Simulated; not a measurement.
# How the lattice of Au takes up heat

Gold (Au), cubic, space group Fm3̄m (No. 225), with a = 4.155 Å. The phonons behind the curve were computed with PBE by linear response on a 4 × 4 × 4 mesh of wavevectors.

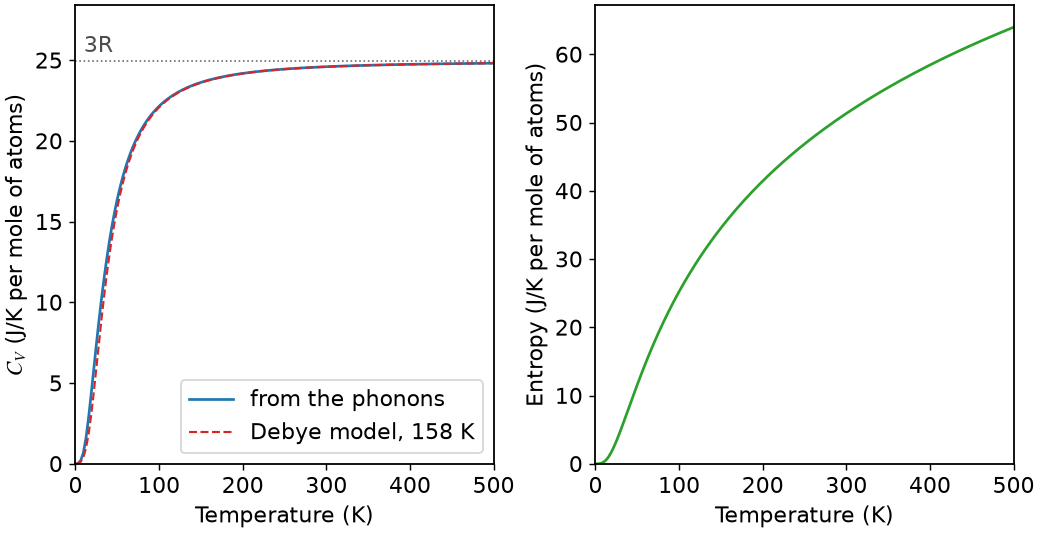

At 300 K the heat capacity is 24.6 J/K per mole of atoms, 99 % of the classical 3R = 24.9. It passes half of the classical value at 37 K. The highest phonon frequency is 138 cm⁻¹, which corresponds to 199 K: far below that temperature the stiffest modes are hardly excited. The dashed line is a Debye model with 158 K, taken from the second moment of the spectrum. It departs most near 25 K, where it is 1.5 J/K lower than the sum over the computed modes. The vibrational entropy at 300 K is 51.3 J/K per mole of atoms. All of this is harmonic, at constant volume.

The run (DFPT phonons and electron-phonon coupling, PBE, Au, 1 atom, k-mesh 12×12×12, cutoff 870.8 eV, q-mesh 4×4×4) took 53 s on 8 threads of Intel Xeon Platinum 8581C at 2.30GHz (Emerald Rapids), shared host.
